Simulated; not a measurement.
# La_B (0) in a 54-atom cell of BP (F-43m), part 2 of 2

How does the lattice of BP (F-43m) respond to La_B at charge 0, and which states lie at the filling edge? The model is a cell of 54 host atoms with 1 B taken out and 1 La put in.

Plane-wave PAW DFT, r2SCAN; relaxation and single points of a defect supercell.

So far. Step 2 (Geometry, r2SCAN): Among the atoms that came to bonding distance: P24–P20 2.47 Å (from 3.21); P22–P20 2.46 Å (from 3.21).

## (3) Single point on the relaxed structure

Level of this step: plane-wave PAW DFT, r2SCAN; single point of a neutral defect supercell on the structure relaxed with r2SCAN; PAW set soft_1.

This run also reports how far each state near the gap is spread.

Input file q0.point/input.yaml:

```yaml
crystal:
  checkpoint: "../q0.relax.run"
  host: checkpoint
basis:
  ecutwfc: 500
  xc_grid: 2
hamiltonian:
  xc: r2scan
  pseudopotentials: { kind: paw, paw: { folder: soft_1 } }
kpoints:
  mp_grid: { grid: [2, 2, 2], shift: [0.5, 0.5, 0.5] }
scf:
  occupations: { method: fixed }
  max_iter: 60
output:
  forces: true
  eigenvalues: true
  charged_corrections:
    epsilon: 9.31
    static_epsilon: 9.42
    defect_position: [0.666667, 0.333333, 0.666667]
  eigenstates: { localisation: true }
  populations: true
  band_densities: [{ bands: [v1, v1] }, { bands: [c1, c1] }]
  write_density: true
  write_potential: true
  volumetric_format: npy
  elf: true
checkpoint:
  read: "../q0.relax.run"
  write: "../q0.point.run"
  compress: false
  write_wavefunctions: false
  write_every: 100000
```

Launch:

```bash
dft run input.yaml --threads 4 --pin off --max-ram 7536MiB --backend cpu --events-out ev --progress --plain --runs-dir out
```

Numbers of over 12 decimals in the logs are rounded to 6 here.

What it wrote:

```text
[...]
crystal.checkpoint: the structure is that of <dir>, a `relax` run, at its step 12: its result, under r2scan at a charge of 0 e; 54 atoms read, 0 with a starting moment; crystal.structure_sha256 for this input is
La: projections on atomic orbitals take those of the free atom [Kr 4d10] 4f0 5s2 5p6 5d1 6s2, of charge +0.00 (hamiltonian.pseudopotentials.projection_atoms); the dataset's partial waves leave at most 1.9e-5 of an orbital's norm unspanned inside its sphere
[...]
Crystal: 54 atoms, lattice volume = 630.129 Å³
Basis set: ecut = 500 eV, 16049 PW (Γ), exchange–correlation on 144×144×144 points (8 copies of the dense FFT grid, shifted against one another)
Bands: 166, of which v1, the nominal top of the filled ones, is band 112 counted from 1 (111 counted from 0)
Symmetry: 1 space group operations
[...]
k-points: 4 of 8 (time reversal used)
[...]
Stability of the state it starts from, as read at its close in the unpolarized treatment: not read negative (Ritz values of 1 − χ₀K, real part plus size of imaginary part, from 1.0 to 1.7, by its mixing steps under no symmetry)
[...]
SCF iter   1: F=—  HF=-30851.872822 eV  |F-HF|=—  |Δ(HF+E_count)|=         —  Δρ=5.80e-7  dr2=1.49e-9  dr2_τ=5.46e-11  ethr=2.12e-12  ⟨swp⟩=3.0  Hψ=1562  notcnv=0
[...]
SCF iter   2: F=-30851.872822 eV  HF=-30851.872822 eV  |F-HF|=4.62e-10  |Δ(HF+E_count)|=  7.71e-10  Δρ=3.64e-7  dr2=6.02e-10  dr2_τ=2.07e-11  ethr=1.00e-12  ⟨swp⟩=7.8  Hψ=2805  notcnv=0
SCF 1 converged in 2 iterations: F = -30851.872822 eV  dr2 = 6.02e-10
[...]
SCF converged after 2 iterations
Free energy (F): -30851.872822 eV
[...]
Internal energy: -30851.872822 eV  (E = F + TS)
E sigma→0 (E₀):  -30851.872822 eV
Fermi energy:    10.542810 eV
[...]
--- Forces (eV/Å), atoms counted from 1 ---
  atom   1  B     -0.00183455    -0.00064720     0.00096538
  atom   2  P      0.00673630     0.00020069    -0.00470246
  [... 2 atoms left out ...]
  atom   5  B      0.00788435    -0.00320940    -0.00046192
  [... 16 atoms left out ...]
  atom  22  P      0.01911706     0.00584288    -0.00515385
  [... 1 atom left out ...]
  atom  24  P     -0.00510619    -0.01588209    -0.00190652
  [... 3 atoms left out ...]
  atom  28  P      0.00417903    -0.00290149    -0.00526849
  [... 6 atoms left out ...]
  atom  35  B      0.00183886     0.00162498    -0.00567037
  [... 4 atoms left out ...]
  atom  40  P     -0.00775444    -0.00142139    -0.00295515
  [... 4 atoms left out ...]
  atom  45  B     -0.00125932    -0.00283539     0.00365799
  [... 1 atom left out ...]
  atom  47  La     0.00613681     0.00355183     0.00404612
  [... 3 atoms left out ...]
  atom  51  B      0.00361914    -0.00567350     0.00182374
  [... 1 atom left out ...]
  atom  53  B      0.00906086    -0.00353369    -0.00043819
  [... 1 atom left out ...]
  max |Σ_I F_I| component: 5.34e-3 eV/Å
--- Band table (eV) ---
[...]
[... further k-points left out ...]
--- Löwdin populations: 54 sites ---
  site symbol       q [e]
     0      B      3.6412
     1      P      4.2251
  [... 2 atoms left out ...]
     4      B      3.6410
  [... 16 atoms left out ...]
    21      P      4.4667
  [... 1 atom left out ...]
    23      P      4.4761
  [... 3 atoms left out ...]
    27      P      4.5472
  [... 6 atoms left out ...]
    34      B      3.6526
  [... 4 atoms left out ...]
    39      P      4.4991
  [... 4 atoms left out ...]
    44      B      3.6939
  [... 1 atom left out ...]
    46     La     10.8559
  [... 3 atoms left out ...]
    50      B      3.6720
  [... 1 atom left out ...]
    52      B      3.6750
  [... 1 atom left out ...]
  spilling = 0.008977 (of n_electrons = 224.000000)
--- Band densities, each state counted as filled ---
  window                                       electrons  max residual (eV)  cut levels
  bands: [v1, v1]                               2.000000             3.3e-9           0
  bands: [c1, c1]                               2.000000             1.3e-5           0
```

Wall time 45 s (4 threads of Arm Neoverse N1, shared host); peak memory 2.7 GiB.

States next to the filling edge at the first k-point, on the run's own zero (eigenstates.tsv). The participation number counts the atoms that a state is spread over, of 54; bands count from 0.

```tsv
spin	band	energy (eV)	occupation	participation	largest share on	share
both	106	8.656	2.00	46.0	P22	0.04
both	107	8.968	2.00	36.6	P28	0.08
both	108	9.176	2.00	41.1	P24	0.08
both	109	9.692	2.00	23.8	P22	0.13
both	110	9.865	2.00	25.7	P40	0.10
both	111	10.043	2.00	23.1	P24	0.13
both	112	11.352	0.00	26.5	La47	0.13
both	113	11.550	0.00	39.1	La47	0.07
both	114	11.599	0.00	48.1	P22	0.04
both	115	11.808	0.00	44.3	La47	0.07
both	116	11.851	0.00	47.0	La47	0.04
```

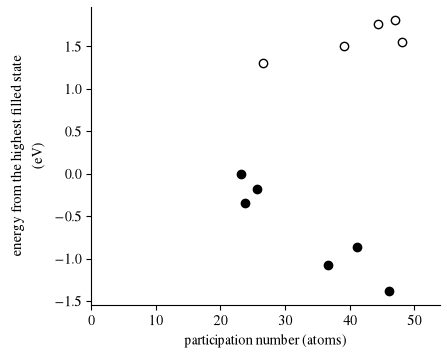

States next to the filling edge at the first k-point: energy against spread. Filled marks are occupied, open marks empty.

Under r2SCAN at the first k-point of a 2×2×2 shifted mesh, the highest filled state is spread over 23 of 54 atoms, and the lowest empty one, 1.31 eV above it, is spread over 27 of 54 atoms.

Valence electrons by atom (Löwdin), nearest atoms first, with the excess over far atoms of the same element, which can also hold differences between inequivalent host sites (the log counts sites from 0):

```tsv
atom	distance from the centre (Å)	electrons	excess
La47	0.74	10.856	-
P28	2.10	4.547	0.282
P40	2.22	4.499	0.234
P24	2.88	4.476	0.211
P22	2.89	4.467	0.201
B5	3.18	3.641	0.005
B51	3.21	3.672	0.036
B53	3.22	3.675	0.039
```

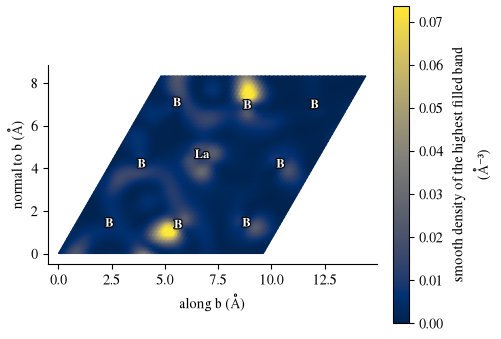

Smooth density of the highest filled band in the bc plane at fractional x = 0.667, through the centre, with atoms of B and La within 0.45 Å of it.

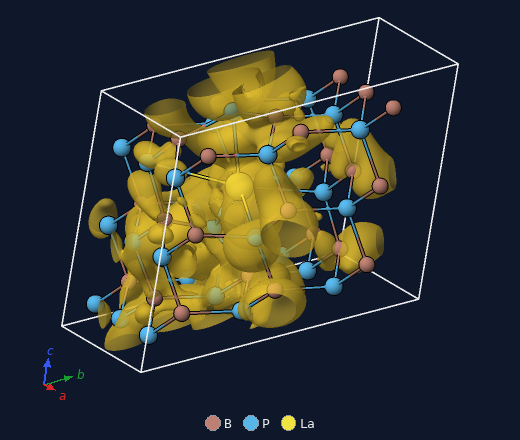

Surface of smooth density of the highest filled band = 0.0042 Å⁻³, which holds about 70 % of the integral of its size.

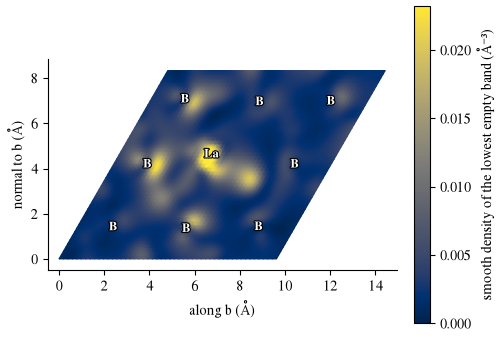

Smooth density of the lowest empty band in the bc plane at fractional x = 0.667, through the centre, with atoms of B and La within 0.45 Å of it.

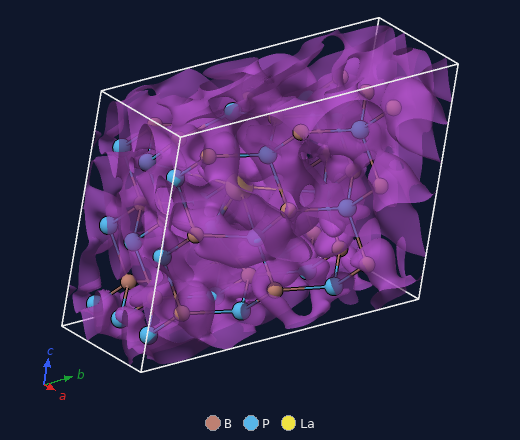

Surface of smooth density of the lowest empty band = 0.0027 Å⁻³, which holds about 70 % of the integral of its size.

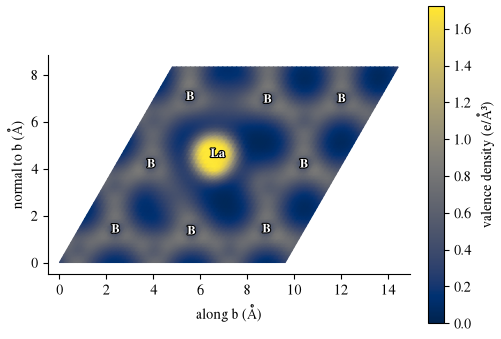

Valence density in the bc plane at fractional x = 0.667, through the centre, with atoms of B and La within 0.45 Å of it. It is the smooth field of the valence electrons, not physical close to the nuclei.

From the caveats of place-levels on the r2SCAN run of this state at a 2×2×2 shifted mesh, each cut to its opening words:

- charge 0: its alignment with the host at atomic sites is doubtful: the mean over the far sites moves by +0.0668 eV from their farther parts to their nearer, more than [...]

## (4) Results

```yaml
charge: 0
total_moment: none, the run has no spin polarisation
energy_gained_in_the_first_finished_relaxation_of_this_state_as_set_up: 23.45 eV, from the randomly displaced start
largest_displacement_from_the_ideal_sites: 0.93 Å
neighbours_of_la47: P 2.56, P 2.57, P 2.60, P 2.71, B 2.73, B 2.74 Å
move_of_la47_off_its_site: 0.74 Å
highest_filled_state_at_the_first_k_point: spread over 23 of 54 atoms
lowest_empty_state_at_the_first_k_point: 1.31 eV above it, spread over 27 of 54 atoms
```

What this shows: At charge 0 the cell relaxes by 23.45 eV from its start (a figure that depends in part on that start) in its first finished relaxation; after the last one (r2SCAN) atoms stand up to 0.93 Å from the ideal sites; at the first k-point the highest filled state is spread over 23 of 54 atoms and the lowest empty one lies 1.31 eV above it. place-levels (r2SCAN) holds charge 0 at 0 μB (lowest) and 2 μB (1.01 eV over the lowest), and puts (+1/0) at 0.41 eV and (0/−1) at 1.46 eV (with band filling) above the valence top, with a gap of 1.41 eV. The energy fell by 23.454 eV from the randomly displaced start; against the sites as typed, P22 ends farthest off, by 0.93 Å, once the mean shift is taken out. La47 ends 0.74 Å from where it was put, so the defect's name tells the start alone. Limits: r2SCAN makes the gap too small and tends to spread out bound carriers; spin–orbit coupling, which can matter with heavy atoms, is left out.

[Logs are printed without paths, hosts, clocks, repeated set-up lines and the standing remarks that a program may print on its own settings, such as how far it seeks lower states.]

[Hosts, paths, dates, database ids (printed as entryN), source tags and the programs' standing remarks are cut or masked in the printed files.]

[A defect's name tells the site on which it was built; relaxed atoms can leave that site.]

[For some hosts the program warned that the k-mesh of the response run may be too coarse for force constants and the static dielectric constant; such warnings are not shown here.]
